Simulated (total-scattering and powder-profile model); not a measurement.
# Sc₂ZnS₄: how vibrations blur the distances

Sc₂ZnS₄, cubic, space group Fd3̄m (No. 227), with a = 10.500 Å (computed by DFT). G(r) was computed for X-rays from the same positions with three strengths of thermal motion, and cut at Q = 25 Å⁻¹.

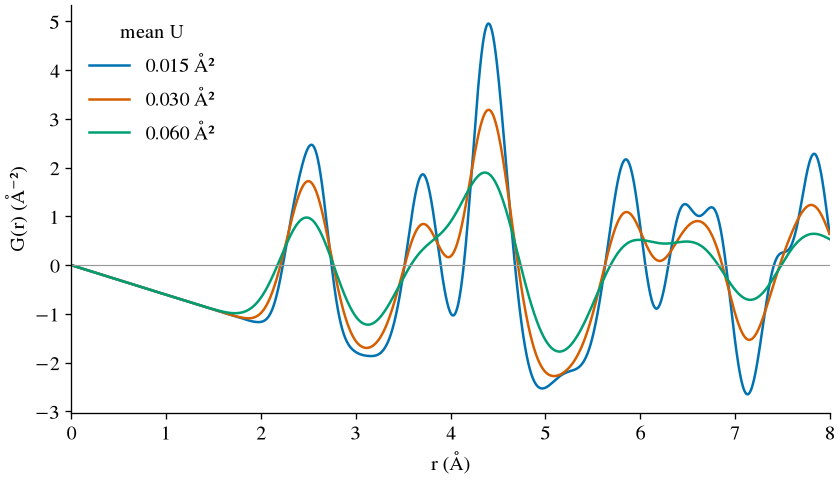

The highest peak shown, at 4.40 Å, sinks from 5.0 to 1.9 Å⁻² as the mean square displacement of the atoms (along one direction) goes from 0.015 to 0.060 Å². A pair's distance spreads by the displacements of both atoms, so its peak has the variance Uᵢ + Uⱼ; the number of pairs, and with it the area, stays. The model lets near neighbours move partly together, which keeps the first peaks sharper than the far ones.
